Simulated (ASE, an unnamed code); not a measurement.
**What do other settings change for NbH2(331) slab (72 atoms)?**

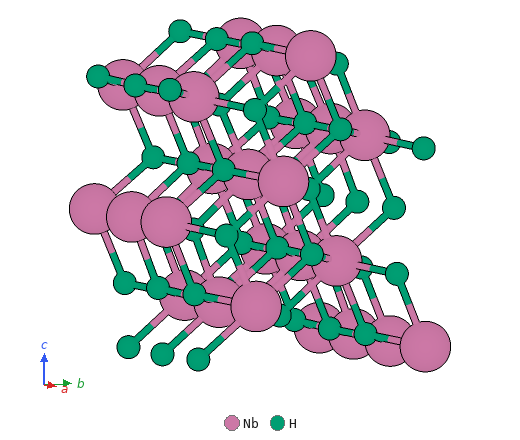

The cell (niobium pink, hydrogen teal). Some periodic images of atoms are drawn too.

The cell holds 72 atoms: 24 Nb and 48 H. Its edges and angles: a = 9.680 Å, b = 7.215 Å, c = 21.851 Å, α = 90.0°, β = 90.0°, γ = 102.9°. It derives from NbH2 (fluorite-type). Fluorite-type NbH2 (a = 4.563 Å), (331) slab of 8 repeat layers, 3 x 1 surface cells, 14 Å of vacuum; atoms within 2.51 Å of the bottom held; not relaxed, displaced by a Gaussian of 0.02 Å. Vacuum lies along c.

Geometry: as built.

Reference run: Kohn-Sham DFT, PBE, PAW (set soft_2), plane waves (unnamed code), cutoff 420 eV, k-mesh 2×2×1, gaussian smearing of 0.05 eV.

```
r.m.s. force component                           : 0.4966 eV/Å
spacing of highest filled and lowest empty level : 0.0288 eV
SCF cycles                                       : 9
time                                             : 52 s on 4 threads of Arm Neoverse V2, shared host
```

Variants, in no order:
A. own harder PAW set (800 eV)
B. cutoff 200 eV
C. r2SCAN+rVV10 (500 eV)
D. cutoff 350 eV

Q: Order the variants from the smallest to the largest r.m.s. change of the forces.

A, D, C, B.

```csv
variant,"Δ force, r.m.s. (meV/Å)",share of r.m.s. force (%)
A. own harder PAW set (800 eV),0.367,0.074
D. cutoff 350 eV,1.62,0.327
C. r2SCAN+rVV10 (500 eV),35.2,7.09
B. cutoff 200 eV,111,22.4
```

[Logs are printed without paths, hosts, clocks, repeated set-up lines and the standing remarks that a program may print on its own settings, such as how far it seeks lower states.]

[Hosts, paths, dates, database ids (printed as entryN), source tags and the programs' standing remarks are cut or masked in the printed files.]
